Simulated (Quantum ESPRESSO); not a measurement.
# The crystal structure of NdCoSi

NdCoSi, tetragonal, space group P4/nmm (No. 129), with a = 3.996 Å and c = 7.148 Å. Cell and atoms were relaxed with PBE in Quantum ESPRESSO.

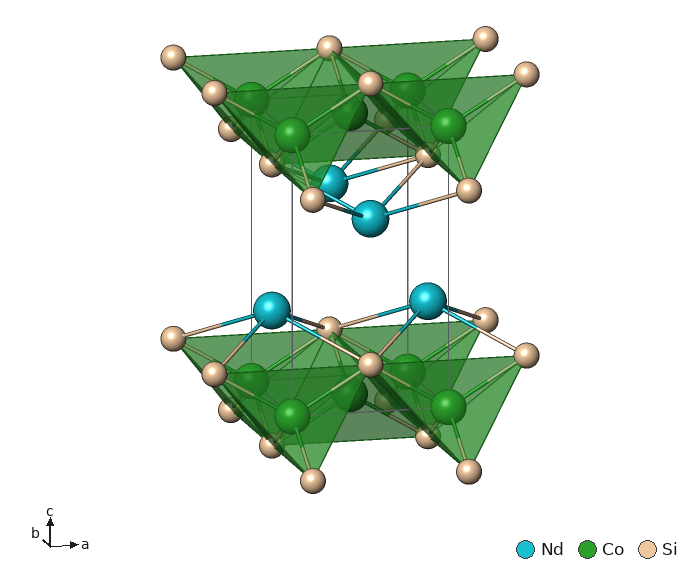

The Co atoms sit inside the shaded polyhedra. The frame is the conventional cell. Atoms beyond the cell are drawn where they complete the neighbours of those inside.

Around each Nd lie four Si, 3.01 Å away. Each Co has four Si neighbours, 2.33 Å away, at the corners of a distorted tetrahedron. The CoSi₄ tetrahedra share edges and corners with one another. Each Si is bound to four Co and four Nd. The bonds drawn link the atoms into layers; none run from one layer to the next.

With 2 formula units in a cell of 114.1 Å³ the density is 6.73 g/cm³. Whether NdCoSi takes this structure at room conditions isn't tested here.

Measured cost: 46 min on 4 MPI ranks of Arm Neoverse V1, shared host (Quantum ESPRESSO's pw.x, cell relaxation, PBE, spin-polarised, NdCoSi, 6 atoms, k-mesh 6×6×4, cutoff 1306.1 eV).

[This study's Quantum ESPRESSO runs used version 7.5.]
